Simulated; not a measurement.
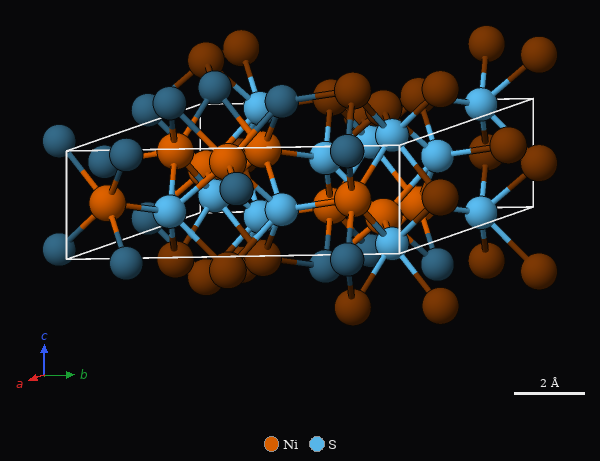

Figure 1. The structure as given in the input (ball-and-stick view of the cell 3 times as large as that of the calculation, set on its symmetry axes, seen slightly off an axis; neighbours outside the cell are drawn fainter).

Run report: NiS, single-point calculation (part 1 of 3)

System: NiS (R3m, 6 atoms in the cell).
Method: DFT PBE, scalar-relativistic, plane waves, PAW, spin-polarised.

The structure derives from an entry of the Crystallography Open Database. It belongs to a series of runs on one base structure; here: random orbitals: random, high filling.

Input file:
```yaml
crystal:
  lattice:
    - [4.80354974, 2.77333074, 1.04780007]
    - [-4.80354974, 2.77333074, 1.04780007]
    - [0.0, -5.54666148, 1.04780007]
  atoms:
    - { symbol: Ni, position: [0.38771, 0.65096, 0.38771], spin: 2.0 }
    - { symbol: Ni, position: [0.38771, 0.38771, 0.65096], spin: 2.0 }
    - { symbol: Ni, position: [0.65096, 0.38771, 0.38771], spin: 2.0 }
    - { symbol: S, position: [0.11224, 0.77552, 0.11224] }
    - { symbol: S, position: [0.11224, 0.11224, 0.77552] }
    - { symbol: S, position: [0.77552, 0.11224, 0.11224] }
basis:
  ecutwfc: 420
  ecutrho_ratio: 4
kpoints:
  mp_grid: { grid: [6, 6, 6] }
hamiltonian:
  xc: pbe
  hubbard:
    sites:
      - { site: 0, l: d, u_eff: 0.0, starting_ns: [{ spin: up, occupation_matrix: s0up }, { spin: down, occupation_matrix: s0down }] }
      - { site: 1, l: d, u_eff: 0.0, starting_ns: [{ spin: up, occupation_matrix: s1up }, { spin: down, occupation_matrix: s1down }] }
      - { site: 2, l: d, u_eff: 0.0, starting_ns: [{ spin: up, occupation_matrix: s2up }, { spin: down, occupation_matrix: s2down }] }
    occupation_matrices:
      s0up:
        matrix:
          - [0.97, 0.0, 0.0, 0.0, 0.0]
          - [0.0, 0.97, 0.0, 0.0, 0.0]
          - [0.0, 0.0, 0.97, 0.0, 0.0]
          - [0.0, 0.0, 0.0, 0.97, 0.0]
          - [0.0, 0.0, 0.0, 0.0, 0.97]
      s0down:
        matrix:
          - [0.45479, 0.01135, 0.38553, 0.07361, -0.26426]
          - [0.01135, 0.85888, -0.16976, 0.1726, -0.18568]
          - [0.38553, -0.16976, 0.44694, 0.19834, -0.08081]
          - [0.07361, 0.1726, 0.19834, 0.6857, 0.33869]
          - [-0.26426, -0.18568, -0.08081, 0.33869, 0.50368]
      s1up:
        matrix:
          - [0.97, 0.0, 0.0, 0.0, 0.0]
          - [0.0, 0.97, 0.0, 0.0, 0.0]
          - [0.0, 0.0, 0.97, 0.0, 0.0]
          - [0.0, 0.0, 0.0, 0.97, 0.0]
          - [0.0, 0.0, 0.0, 0.0, 0.97]
      s1down:
        matrix:
          - [0.45479, 0.01135, 0.38553, 0.07361, -0.26426]
          - [0.01135, 0.85888, -0.16976, 0.1726, -0.18568]
          - [0.38553, -0.16976, 0.44694, 0.19834, -0.08081]
          - [0.07361, 0.1726, 0.19834, 0.6857, 0.33869]
          - [-0.26426, -0.18568, -0.08081, 0.33869, 0.50368]
      s2up:
        matrix:
          - [0.97, 0.0, 0.0, 0.0, 0.0]
          - [0.0, 0.97, 0.0, 0.0, 0.0]
          - [0.0, 0.0, 0.97, 0.0, 0.0]
          - [0.0, 0.0, 0.0, 0.97, 0.0]
          - [0.0, 0.0, 0.0, 0.0, 0.97]
      s2down:
        matrix:
          - [0.45479, 0.01135, 0.38553, 0.07361, -0.26426]
          - [0.01135, 0.85888, -0.16976, 0.1726, -0.18568]
          - [0.38553, -0.16976, 0.44694, 0.19834, -0.08081]
          - [0.07361, 0.1726, 0.19834, 0.6857, 0.33869]
          - [-0.26426, -0.18568, -0.08081, 0.33869, 0.50368]
    ns_hold: { iters: 12 }
scf:
  occupations: { method: gaussian, width: 0.05 }
  lower_state_search: "off"
  max_iter: 150
output:
  forces: true
  stress: true
  eigenvalues: true
  populations: true
  hubbard: { sites: [{ site: 0, l: d }, { site: 1, l: d }, { site: 2, l: d }] }
  write_density: true
  write_potential: true
  elf: true
  volumetric_format: npy
magnetization:
  spin_polarized: true
```

Launched with:
```bash
dft run input.yaml --threads 4 --pin off --max-ram 6144MiB --backend cpu --events-out ev --progress --plain --runs-dir out
```

What the program printed:
```
Warning: crystal.symmetry: narrowed to the stabiliser of the occupation matrices — unitary ops 6 → 1; lowered by the specified shells (site 0, l: d), (site 1, l: d), (site 2, l: d); largest admitted image defect 4.4e-16, smallest excluded 5.7e-1 — at a splitting's scale: the group the occupation matrices' own texture admits
Ni: projections on atomic orbitals take those of the free atom [Ne] 3s2 3p6 3d8 4s2, of charge +0.00 (hamiltonian.pseudopotentials.projection_atoms); the dataset's partial waves leave at most 1.6e-6 of an orbital's norm unspanned inside its sphere
S: projections on atomic orbitals take those of the free atom [Ne] 3s2 3p4, of charge +0.00 (hamiltonian.pseudopotentials.projection_atoms); the dataset's partial waves leave at most 1.6e-7 of an orbital's norm unspanned inside its sphere
Engine: dft, aarch64-unknown-linux-gnu
Pseudopotentials: kind: paw
Pseudopotential: Ni, paw, valence charge 18, recommended cutoff 420 eV (normal), Ni.paw
Pseudopotential: S, paw, valence charge 6, recommended cutoff 420 eV (normal), S.paw
Functional definition: PBE
  parameter kappa = 0.804
  parameter beta = 0.06672455060314922
  exchange = pbe_x(kappa = kappa, mu = beta*pi^2/3)
  correlation = pbe_c(beta = beta)
Crystal: 6 atoms, lattice volume = 83.752 Å³
Basis set: ecut = 420 eV, 1659 PW (Γ), exchange–correlation on 80×80×80 points (8 copies of the dense FFT grid, shifted against one another)
Bands: 47, of which v1, the nominal top of the filled ones, is band 36 counted from 1 (35 counted from 0)
Symmetry: 1 space group operations
k-points: 112 of 216 (time reversal used)
Non-local potential: Ni, projectors of the file, l = 0: 3, l = 1: 2, l = 2: 3, l = 3: 1
Non-local potential: S, projectors of the file, l = 0: 2, l = 1: 2, l = 2: 2
PAW form: soft (Blöchl's): semilocal exchange-correlation on the pseudo side does not see the compensation charge
PAW one-centre angular grid: Ni, 590 points (default); XC on 64 Gauss nodes
PAW one-centre angular grid: S, 110 points (default); XC on 64 Gauss nodes
Initial density: superposition of atomic densities (chi_scale 0.1, normalization cell)
Starting moments: Σ|m| = 6 μB on 3 of 6 sites
Initial wavefunctions: pseudopotential atomic-orbital guess
Functional: x = pbe(κ = 0.804, μ = 0.2195149727645171), c = pbe(β = 0.06672455060314922)
```

Timing: the run behind this (6 atoms in its input) took 2.9 min of wall time on 4 threads of Arm Neoverse V2, with a peak memory of 0.98 GiB. The host was shared, and the program was a development build.
